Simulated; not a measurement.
# S_H in AlH3 (R-3c), charge −1

Wanted: the geometry of S_H at charge −1 in AlH3 (R-3c), and the states that it brings. We take a cell of 64 host atoms with 1 H taken out and 1 S put in.

Calculated with an electronic-structure code; plane-wave PAW DFT, LDA; relaxation and single points of a defect supercell at fixed charge in a uniform background.

## 1. Set-up

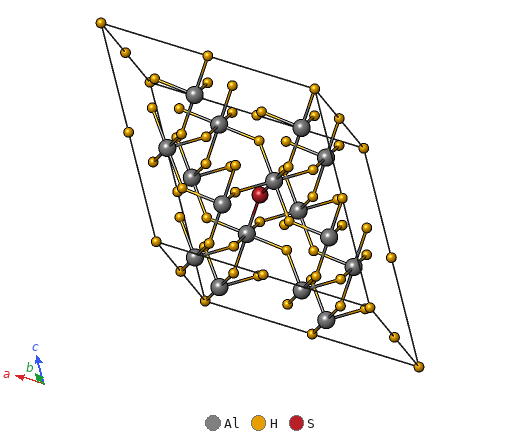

Start, viewed from a free direction; aluminium grey, hydrogen orange, sulfur red. Bonds to atoms that aren't drawn are left out. Some periodic images of atoms are drawn too.

The cell holds 64 atoms: 16 Al, 47 H and 1 S. Its edges and angles: a = 9.236 Å, b = 9.236 Å, c = 9.236 Å, α = 55.4°, β = 55.4°, γ = 55.4°. It derives from AlH3 (space group R-3c). Nearest the centre at fractional (0.375, 0.546, 0.704): S28 at 0.00 Å, Al25 at 1.71 Å, Al58 at 1.71 Å, H31 at 2.41 Å, H13 at 2.41 Å, H29 at 2.41 Å, H23 at 2.41 Å, H14 at 2.44 Å. The cell carries charge −1.

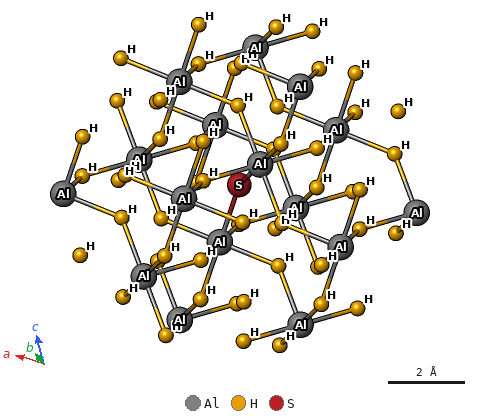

The atoms within 5 Å of the centre. Bonds to atoms that aren't drawn are left out.

Known beforehand: the electronic dielectric constant, (5.15, 5.15, 5.35), and the static one, (11.67, 11.67, 14.54), computed on the host (DFPT, LDA).

The cell's shortest repeat is 8.6 Å.

## 2. Geometry, LDA

Each atom starts 0.03 Å or so off its site in a random direction: a symmetric start keeps its symmetry, and would miss off-centre moves and Jahn–Teller distortions. Forces are taken at one point at (¼, ¼, ¼). The cell holds 1 electron more than the neutral one, with a uniform background that keeps it neutral on the whole.

Contents of qm1.relax/input.yaml:

```yaml
crystal:
  lattice:
    - [4.29437445, 2.47935828, 7.79164247]
    - [-4.29437445, 2.47935828, 7.79164247]
    - [0.0, -4.95871645, 7.7916425]
  atoms:
    - { symbol: Al, position: [0.25, 0.25, 0.25] }
    - { symbol: Al, position: [0.0, 0.0, 0.0] }
    - { symbol: H, position: [0.20360754, 0.375, 0.04639246] }
    - { symbol: H, position: [0.375, 0.04639246, 0.20360754] }
    - { symbol: H, position: [0.45360754, 0.29639246, 0.125] }
    - { symbol: H, position: [0.125, 0.45360754, 0.29639246] }
    - { symbol: H, position: [0.29639246, 0.125, 0.45360754] }
    - { symbol: H, position: [0.04639246, 0.20360754, 0.375] }
    - { symbol: Al, position: [0.25, 0.25, 0.75] }
    - { symbol: Al, position: [0.0, 0.0, 0.5] }
    - { symbol: H, position: [0.20360754, 0.375, 0.54639246] }
    - { symbol: H, position: [0.375, 0.04639246, 0.70360754] }
    - { symbol: H, position: [0.45360754, 0.29639246, 0.625] }
    - { symbol: H, position: [0.125, 0.45360754, 0.79639246] }
    - { symbol: H, position: [0.29639246, 0.125, 0.95360754] }
    - { symbol: H, position: [0.04639246, 0.20360754, 0.875] }
    - { symbol: Al, position: [0.25, 0.75, 0.25] }
    - { symbol: Al, position: [0.0, 0.5, 0.0] }
    - { symbol: H, position: [0.20360754, 0.875, 0.04639246] }
    - { symbol: H, position: [0.375, 0.54639246, 0.20360754] }
    - { symbol: H, position: [0.45360754, 0.79639246, 0.125] }
    - { symbol: H, position: [0.125, 0.95360754, 0.29639246] }
    - { symbol: H, position: [0.29639246, 0.625, 0.45360754] }
    - { symbol: H, position: [0.04639246, 0.70360754, 0.375] }
    - { symbol: Al, position: [0.25, 0.75, 0.75] }
    - { symbol: Al, position: [0.0, 0.5, 0.5] }
    - { symbol: H, position: [0.20360754, 0.875, 0.54639246] }
    - { symbol: S, position: [0.375, 0.54639246, 0.70360754] }
    - { symbol: H, position: [0.45360754, 0.79639246, 0.625] }
    - { symbol: H, position: [0.125, 0.95360754, 0.79639246] }
    - { symbol: H, position: [0.29639246, 0.625, 0.95360754] }
    - { symbol: H, position: [0.04639246, 0.70360754, 0.875] }
    - { symbol: Al, position: [0.75, 0.25, 0.25] }
    - { symbol: Al, position: [0.5, 0.0, 0.0] }
    - { symbol: H, position: [0.70360754, 0.375, 0.04639246] }
    - { symbol: H, position: [0.875, 0.04639246, 0.20360754] }
    - { symbol: H, position: [0.95360754, 0.29639246, 0.125] }
    - { symbol: H, position: [0.625, 0.45360754, 0.29639246] }
    - { symbol: H, position: [0.79639246, 0.125, 0.45360754] }
    - { symbol: H, position: [0.54639246, 0.20360754, 0.375] }
    - { symbol: Al, position: [0.75, 0.25, 0.75] }
    - { symbol: Al, position: [0.5, 0.0, 0.5] }
    - { symbol: H, position: [0.70360754, 0.375, 0.54639246] }
    - { symbol: H, position: [0.875, 0.04639246, 0.70360754] }
    - { symbol: H, position: [0.95360754, 0.29639246, 0.625] }
    - { symbol: H, position: [0.625, 0.45360754, 0.79639246] }
    - { symbol: H, position: [0.79639246, 0.125, 0.95360754] }
    - { symbol: H, position: [0.54639246, 0.20360754, 0.875] }
    - { symbol: Al, position: [0.75, 0.75, 0.25] }
    - { symbol: Al, position: [0.5, 0.5, 0.0] }
    - { symbol: H, position: [0.70360754, 0.875, 0.04639246] }
    - { symbol: H, position: [0.875, 0.54639246, 0.20360754] }
    - { symbol: H, position: [0.95360754, 0.79639246, 0.125] }
    - { symbol: H, position: [0.625, 0.95360754, 0.29639246] }
    - { symbol: H, position: [0.79639246, 0.625, 0.45360754] }
    - { symbol: H, position: [0.54639246, 0.70360754, 0.375] }
    - { symbol: Al, position: [0.75, 0.75, 0.75] }
    - { symbol: Al, position: [0.5, 0.5, 0.5] }
    - { symbol: H, position: [0.70360754, 0.875, 0.54639246] }
    - { symbol: H, position: [0.875, 0.54639246, 0.70360754] }
    - { symbol: H, position: [0.95360754, 0.79639246, 0.625] }
    - { symbol: H, position: [0.625, 0.95360754, 0.79639246] }
    - { symbol: H, position: [0.79639246, 0.625, 0.95360754] }
    - { symbol: H, position: [0.54639246, 0.70360754, 0.875] }
  host:
    repeats: [2, 2, 2]
    atoms:
      - { symbol: Al, position: [0.5, 0.5, 0.5] }
      - { symbol: Al, position: [0.0, 0.0, 0.0] }
      # ... 6 more atoms of the perfect host
total_charge: -1
basis:
  ecutwfc: 420
  xc_grid: 2
hamiltonian:
  xc: lda
kpoints:
  mp_grid: { grid: [1, 1, 1], shift: [0.25, 0.25, 0.25] }
scf:
  occupations: { method: fixed }
  max_iter: 100
output:
  forces: true
  charged_corrections:
    epsilon: [5.15, 5.15, 5.35]
    static_epsilon: [11.67, 11.67, 14.54]
    defect_position: [0.375, 0.55869, 0.69131]
relax:
  f_tol: 0.02
  max_steps: 80
  random_displacement: { amplitude: 0.03, seed: 9988 }
checkpoint:
  write: "../qm1.relax.run"
  compress: false
  write_wavefunctions: true
  write_every: 100000
```

Command:

```bash
dft run input.yaml --threads 2 --pin off --max-ram 3768MiB --backend cpu --events-out ev --progress --plain --runs-dir out
```

Numbers of over 12 decimals in the logs are rounded to 6 here.

What it wrote:

```text
[... repeated set-up lines and file paths are left out, and long positions are rounded to six places ...]
Engine: dft, aarch64-unknown-linux-gnu
Pseudopotentials: kind: paw
Pseudopotential: Al, paw, valence charge 3, recommended cutoff 420 eV (normal), Al.paw
Pseudopotential: H, paw, valence charge 1, recommended cutoff 420 eV (normal), H.paw
Pseudopotential: S, paw, valence charge 6, recommended cutoff 420 eV (normal), S.paw
Functional definition: SPW92
  exchange = slater_x
  correlation = pw_c
Crystal: 64 atoms, lattice volume = 497.759 Å³
Basis set: ecut = 420 eV, 9777 PW (Γ), exchange–correlation on 128×128×128 points (8 copies of the dense FFT grid, shifted against one another)
Bands: 115, of which v1, the nominal top of the filled ones, is band 51 counted from 1 (50 counted from 0)
Symmetry: 1 space group operations
k-points: 1
Non-local potential: Al, projectors of the file, l = 0: 2, l = 1: 2, l = 2: 1
Non-local potential: H, projectors of the file, l = 0: 2, l = 1: 1
Non-local potential: S, projectors of the file, l = 0: 2, l = 1: 2, l = 2: 2
PAW form: soft (Blöchl's): semilocal exchange-correlation on the pseudo side does not see the compensation charge
PAW frozen core: Al, regenerated for the run's functional, and the local potential with it (the file was generated under x = pbe(κ = 0.804, μ = 0.219515), c = pbe(β = 0.066725))
PAW frozen core: S, regenerated for the run's functional, and the local potential with it (the file was generated under x = pbe(κ = 0.804, μ = 0.219515), c = pbe(β = 0.066725))
PAW one-centre angular grid: Al, 110 points (default); XC on 64 Gauss nodes
PAW one-centre angular grid: H, 110 points (default); XC on 64 Gauss nodes
PAW one-centre angular grid: S, 110 points (default); XC on 64 Gauss nodes
Initial density: superposition of atomic densities (neutral atoms scaled as one to the charged cell's electrons: chi_scale 0, normalization atom), corrected by the library's trained network
Initial wavefunctions: pseudopotential atomic-orbital guess
Functional: x = slater, c = lda
SCF iter   1: F=—  HF=-9800.619951 eV  |F-HF|=—  |Δ(HF+E_count)|=         —  Δρ=1.37e-2  dr2=6.36e-1  ethr=1.77e-3  ⟨swp⟩=4.0  Hψ=391  notcnv=0  defer=60
preconditioner: auto → Resta (q_TF=auto, 2.095 Å⁻¹)  ε∞=3.1  [insulator: Δε(μ)=2.207 eV  Ē_g=11.634 eV  n_scr=70 (ndim 8)  ℏωp=16.8 eV  f_vac=0.000  ε∞_Penn≈3.1]
SCF iter   2: F=—  HF=-9800.416272 eV  |F-HF|=—  |Δ(HF+E_count)|=   2.04e-1  Δρ=6.17e-3  dr2=1.34e-1  ethr=6.24e-4  ⟨swp⟩=2.0  Hψ=124  notcnv=0  defer=60
SCF iter   3: F=—  HF=-9800.367202 eV  |F-HF|=—  |Δ(HF+E_count)|=   4.91e-2  Δρ=4.45e-4  dr2=1.14e-3  ethr=1.31e-4  ⟨swp⟩=3.0  Hψ=108  notcnv=0  defer=62
SCF iter   4: F=—  HF=-9800.367315 eV  |F-HF|=—  |Δ(HF+E_count)|=   1.13e-4  Δρ=1.65e-4  dr2=1.74e-4  ethr=1.12e-6  ⟨swp⟩=2.0  Hψ=106  notcnv=0  defer=62
iter 5 did not close the SCF: its close was put off for the readings that it lacked (scf_convergence_deferred on its scf_iter line)
SCF iter   5: F=-9800.367302 eV  HF=-9800.367303 eV  |F-HF|=1.11e-6  |Δ(HF+E_count)|=   1.20e-5  Δρ=2.51e-5  dr2=4.16e-6  ethr=1.71e-7  ⟨swp⟩=2.0  Hψ=106  notcnv=0  defer=62
SCF iter   6: F=-9800.367303 eV  HF=-9800.367303 eV  |F-HF|=3.45e-8  |Δ(HF+E_count)|=   2.57e-7  Δρ=6.36e-6  dr2=2.06e-7  ethr=4.08e-9  ⟨swp⟩=2.0  Hψ=253  notcnv=0
SCF 1 converged in 6 iterations: F = -9800.367303 eV  dr2 = 2.06e-7
  greatest PAW one-centre occupation: 0.903 electrons in one spin orbital (limit 2), on the S atom at site 27 (counted from 0), in its partial waves of l = 0
relax step   1: F+E_penalty+E_count = -9800.36730330 eV  Δ(F+E_penalty+E_count) = +0.000e0 eV  max|allowed force component| = 1.157e1 eV/Å  Δτ_max = 0.0000 Å  (6 SCF iters, dr2 threshold 1.00e-5 eV, accepted)
[... the SCF cycles and remarks between the steps are left out from here to the last step ...]
relax step   2: F+E_penalty+E_count = -9804.97343215 eV  Δ(F+E_penalty+E_count) = -4.606e0 eV  max|allowed force component| = 2.895e0 eV/Å  Δτ_max = 0.1987 Å  (5 SCF iters, dr2 threshold 1.00e-4 eV, accepted)
relax step   3: F+E_penalty+E_count = -9805.71301909 eV  Δ(F+E_penalty+E_count) = -7.396e-1 eV  max|allowed force component| = 4.284e-1 eV/Å  Δτ_max = 0.1981 Å  (5 SCF iters, dr2 threshold 1.00e-4 eV, accepted)
relax step   4: F+E_penalty+E_count = -9805.74783125 eV  Δ(F+E_penalty+E_count) = -3.481e-2 eV  max|allowed force component| = 2.643e-1 eV/Å  Δτ_max = 0.2000 Å  (5 SCF iters, dr2 threshold 1.15e-5 eV, accepted)
relax step   5: F+E_penalty+E_count = -9805.80240895 eV  Δ(F+E_penalty+E_count) = -5.458e-2 eV  max|allowed force component| = 2.026e-1 eV/Å  Δτ_max = 0.1118 Å  (5 SCF iters, dr2 threshold 4.37e-6 eV, accepted)
relax step   6: F+E_penalty+E_count = -9805.77278707 eV  Δ(F+E_penalty+E_count) = +2.962e-2 eV  max|allowed force component| = 2.982e-1 eV/Å  Δτ_max = 0.1039 Å  (5 SCF iters, dr2 threshold 1.56e-5 eV, rejected (line search))
relax step   7: F+E_penalty+E_count = -9805.83960496 eV  Δ(F+E_penalty+E_count) = -3.720e-2 eV  max|allowed force component| = 8.722e-2 eV/Å  Δτ_max = 0.0519 Å  (6 SCF iters, accepted)
relax step   8: F+E_penalty+E_count = -9805.84722108 eV  Δ(F+E_penalty+E_count) = -7.616e-3 eV  max|allowed force component| = 1.626e-2 eV/Å  Δτ_max = 0.0390 Å  (5 SCF iters, dr2 threshold 1.41e-6 eV, accepted)
iter 1 solved again at ethr=7.03e-11 eV; its pass at ethr=3.10e-3 eV (dr2=7.17e-8 eV) is discarded
SCF iter   1: F=—  HF=-9805.847221 eV  |F-HF|=—  |Δ(HF+E_count)|=         —  Δρ=3.78e-6  dr2=7.18e-8  ethr=7.03e-11  ⟨swp⟩=1.0  Hψ=281  notcnv=0  defer=60
SCF iter   2: F=-9805.847221 eV  HF=-9805.847221 eV  |F-HF|=2.00e-9  |Δ(HF+E_count)|=   2.20e-9  Δρ=2.18e-6  dr2=2.19e-8  ethr=7.03e-11  ⟨swp⟩=3.0  Hψ=202  notcnv=0
SCF 9 converged in 2 iterations: F = -9805.847221 eV  dr2 = 2.19e-8
relax step   9: F+E_penalty+E_count = -9805.84722109 eV  Δ(F+E_penalty+E_count) = -9.108e-9 eV  max|allowed force component| = 1.626e-2 eV/Å  Δτ_max = 0.0000 Å  (2 SCF iters, accepted)
NSCF: frozen V_eff on 1 k-points
the band table was solved once a step of the walk had ended and its energy, with any forces and stress, was formed, with the checks that follow a solve (813 applications of the Hamiltonian). They found nothing against the state; [...]
SCF converged after 2 iterations
Free energy (F): -9805.847221 eV
Harris-Foulkes:  -9805.847221 eV  (|F-HF|=2.00e-9)
Internal energy: -9805.847221 eV  (E = F + TS)
E sigma→0 (E₀):  -9805.847221 eV
Fermi energy:    2.910181 eV
--- Per-component energies (eV) ---
  E_band       = -131.443588
  E_kinetic    = 1167.663026
  E_local      = -762.122772  (includes V_loc(G=0)·N_el)
  E_nonlocal   = 263.304688
  E_hartree    = 213.563476
  E_xc         = -1163.426334
  E_vxc        = -1128.461592  (∫ρ·V_xc dr)
  E_paw        = -7684.517223  (= ΣΔE_a)
  E_vpaw       = -98.895017  (= ΣTr[D̂ρ^β])
  E_aug_tail   = -0.059101  (compensation charges beyond the density's cutoff)
  E_ewald      = -1841.297643
  E_core_change = 1.044662  (= ΣΔE_core)
  E_smearing   = -0.000000  (= −TS)
  E_closure    = 0.000000  (closes the sum)
  E_deformation_potential = -11.396151  (in the stress; not in F)
  Σ components = -9805.847221   (vs F -9805.847221, Δ=0.00e0)
--- Forces (eV/Å), atoms counted from 1 ---
  atom   1  Al    -0.00043588    -0.00193333     0.00339191
  atom   2  Al     0.00200736    -0.00303582    -0.00093265
  [... 10 atoms left out ...]
  atom  13  H     -0.00029807    -0.00362604     0.00204395
  atom  14  H      0.00740265     0.00228394     0.00082823
  [... 8 atoms left out ...]
  atom  23  H     -0.00500160     0.00413390     0.00247821
  [... 1 atom left out ...]
  atom  25  Al    -0.00731697     0.00184187     0.00592158
  [... 2 atoms left out ...]
  atom  28  S      0.00554388    -0.01626121    -0.00475548
  atom  29  H     -0.00185054     0.00778635    -0.00237119
  [... 1 atom left out ...]
  atom  31  H      0.00194657    -0.00180585     0.00093363
  atom  32  H      0.00063703     0.00457008     0.00248100
  [... 13 atoms left out ...]
  atom  46  H     -0.00358218    -0.00445007     0.00237262
  [... 11 atoms left out ...]
  atom  58  Al     0.00191308     0.00897426    -0.00231222
  [... 6 atoms left out ...]
  max |Σ_I F_I| component: 1.22e-5 eV/Å
--- Charged-cell corrections in eV (Makov–Payne, q = -1.000 e, ε = [11.670, 11.670, 14.540]) ---
  F (periodic)     = -9805.847221  (uncorrected; the corrections below are reported, never added to it)
  E_corr1          = +0.208954  (monopole, q²α_M/2ε̄L, of the cell on which ε is isotropic)
  F Makov-Payne    = -9805.638267  (F + E_corr1; no measured alignment; for a localised charge, not one spread in a band: unchecked)
  no potential alignment in this run, which stands beside a crystal: run the host's input off dft write-host-input, and read the two finished runs by dft place-levels (neither reads a slab, a wire or a sheet, whose cell leaves a vacuum)
--- Band table (eV) ---
  k-point 0: bands = ["-9.3209", "-6.9461", "-5.9327", "-5.1065", [... 107 left out ...] "13.5899", "13.6232", "13.7622", "13.8722"]
--- Relaxed structure (9 steps of the walk, 8 accepted, 0 SCFs on fresh bases) ---
  F+E_penalty+E_count = -9805.84722109 eV   max|allowed force component| = 1.626e-2 eV/Å
  atoms:
    - { symbol: Al, position: [0.243670, 0.246611, 0.257525] }
    - { symbol: Al, position: [-0.004742, 0.006497, 0.004084] }
    [... 10 atoms left out ...]
    - { symbol: H, position: [0.469457, 0.280132, 0.588630] }
    - { symbol: H, position: [0.088544, 0.449504, 0.801482] }
    [... 8 atoms left out ...]
    - { symbol: H, position: [0.304137, 0.620352, 0.442696] }
    [... 1 atom left out ...]
    - { symbol: Al, position: [0.228842, 0.773377, 0.763104] }
    [... 2 atoms left out ...]
    - { symbol: S, position: [0.374468, 0.490967, 0.758903] }
    - { symbol: H, position: [0.445378, 0.806923, 0.629481] }
    [... 1 atom left out ...]
    - { symbol: H, position: [0.280020, 0.660940, 0.969558] }
    - { symbol: H, position: [0.013092, 0.729038, 0.893074] }
    [... 13 atoms left out ...]
    - { symbol: H, position: [0.660323, 0.448238, 0.800072] }
    [... 11 atoms left out ...]
    - { symbol: Al, position: [0.520507, 0.486525, 0.476524] }
    [... 6 atoms left out ...]
```

The job ended after 30 s (2 threads of Arm Neoverse V2, shared host; peak memory 0.62 GiB; 56 s of CPU time).

Relaxation path:

| step | energy less that of the first step (eV) | largest force component (eV/Å) |
| --- | --- | --- |
| 1 | 0.0000 | 11.5702 |
| 2 | -4.6061 | 2.8953 |
| 3 | -5.3457 | 0.4284 |
| 4 | -5.3805 | 0.2643 |
| 5 | -5.4351 | 0.2026 |
| 6 | -5.4055 | 0.2982 |
| 7 | -5.4723 | 0.0872 |
| 8 | -5.4799 | 0.0163 |
| 9 | -5.4799 | 0.0163 |

Relaxation step 6 was tried and not accepted.

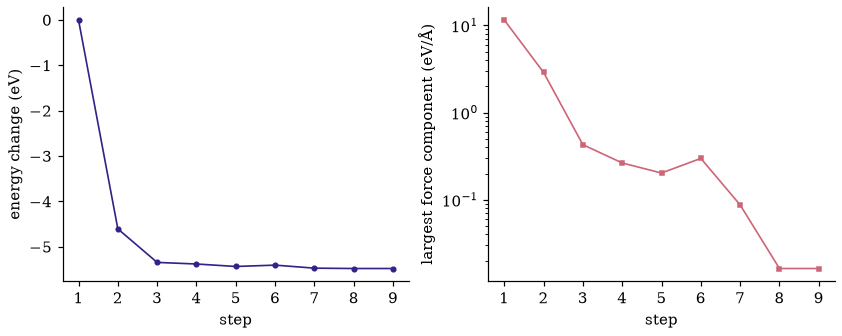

Energy and largest force along the relaxation.

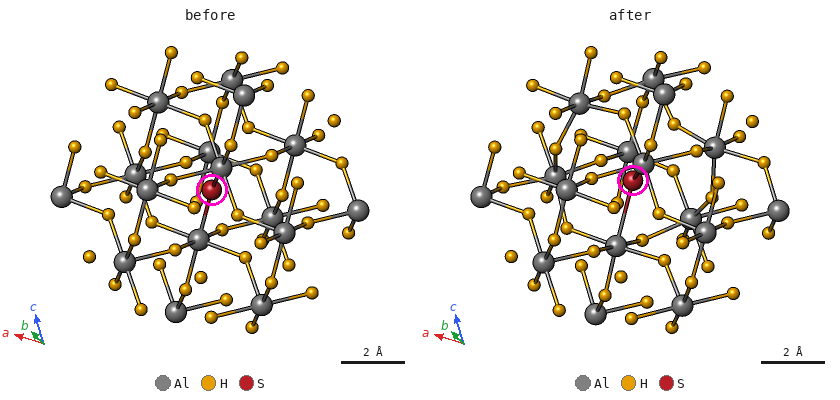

Before and after: the atoms that start within 5 Å of the centre. S28, which moves most, is ringed if it is among them. Bonds to atoms that aren't drawn are left out.

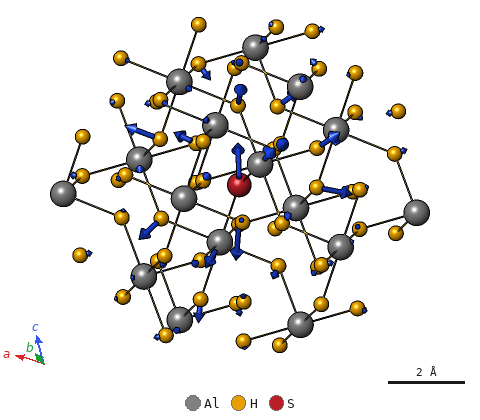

Displacements in the relaxation from the typed sites near the centre, exaggerated, the mean shift taken out; the longest in the cell stands for 0.48 Å. Bonds to atoms that aren't drawn are left out.

The atoms that moved most (Å, from the sites as typed, ahead of the random displacement, the mean shift of all atoms taken out):

| atom | dx | dy | dz | length |
| --- | --- | --- | --- | --- |
| S28 | 0.236 | -0.413 | -0.001 | 0.475 |
| H13 | 0.138 | 0.180 | -0.282 | 0.362 |
| H31 | -0.224 | -0.030 | 0.281 | 0.361 |
| H14 | -0.139 | -0.125 | -0.272 | 0.330 |
| H46 | 0.175 | 0.056 | 0.266 | 0.324 |
| H32 | -0.252 | -0.109 | 0.084 | 0.287 |
| H43 | 0.218 | 0.160 | -0.082 | 0.283 |
| Al25 | -0.191 | -0.059 | 0.124 | 0.235 |

The largest force component ends at 0.0163 eV/Å, within the tolerance of 0.02 eV/Å. The energy fell by 5.48 eV, counted from the randomly displaced start.

Neighbours of S28 at the end:

| atom | distance (Å) |
| --- | --- |
| Al25 | 2.165 |
| Al58 | 2.165 |
| H48 | 2.365 |
| H3 | 2.366 |
| H31 | 2.645 |
| H13 | 2.647 |
| H46 | 2.656 |
| H14 | 2.659 |

(Part 1 of 2 ends here.)

[Logs are printed without paths, hosts, clocks, repeated set-up lines and the standing remarks that a program may print on its own settings, such as how far it seeks lower states.]

[Hosts, paths, dates, database ids (printed as entryN), source tags and the programs' standing remarks are cut or masked in the printed files.]

[A defect's name tells the site on which it was built; relaxed atoms can leave that site.]

[For some hosts the program warned that the k-mesh of the response run may be too coarse for force constants and the static dielectric constant; such warnings are not shown here.]
